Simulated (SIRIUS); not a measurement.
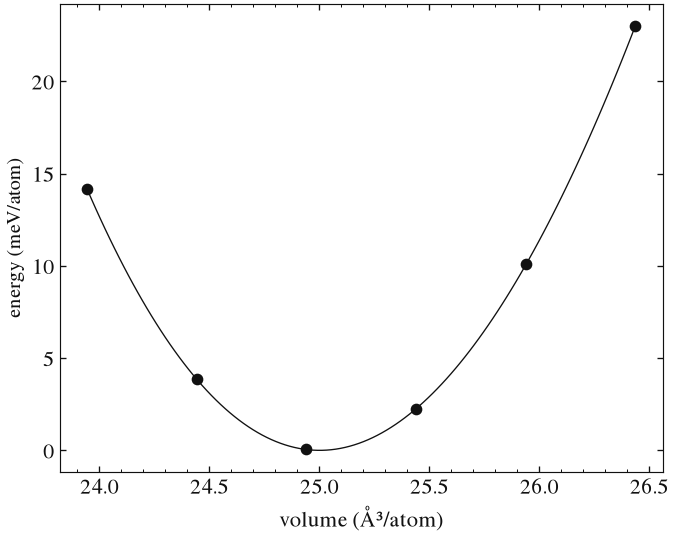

Caption: Energy against volume for Pa, space group I4/mmm (No. 139).

A third-order Birch–Murnaghan fit gives V0 = 25.00 Å³/atom, B0 = 96.1 GPa. The energy is 14.16 meV/atom at volume 23.94 Å³/atom and 23.01 meV/atom at 26.44 Å³/atom; the lowest computed point is at volume 24.94 Å³/atom (0.05 meV/atom), and no other minimum shows among the points.

Computed with SIRIUS 7.12.0: all-electron LAPW DFT, no spin polarisation; energies at scaled volumes of the given cell, shape and fractions fixed, counted from the fit's minimum, third-order Birch-Murnaghan fit. Level: PBE.

| setting | value |
| --- | --- |
| k mesh | 11×11×11 |
| occupations | cold smearing |
| smearing width | 0.05 eV |
| potentials | all electron FP LAPW |
| program settings | basis apw+lo standard, gk cutoff 3.51 1/bohr, pw cutoff 20 1/bohr |

The given structure:
```xyz
1
Lattice="-1.9625 1.9625 1.6190 1.9625 -1.9625 1.6190 1.9625 1.9625 -1.6190" Properties=species:S:1:pos:R:3 pbc="T T T"
Pa    0.0000    0.0000    0.0000
```

Keep in mind: spin-orbit coupling left out, heavy elements; shape and atomic fractions are frozen while scaling, which makes layered, chain and framework solids too stiff.

The PBE equation of state behind this took 8.7 min of wall time on one thread of Intel Xeon Platinum 8488C (Sapphire Rapids). The host was shared, so the time is rough.
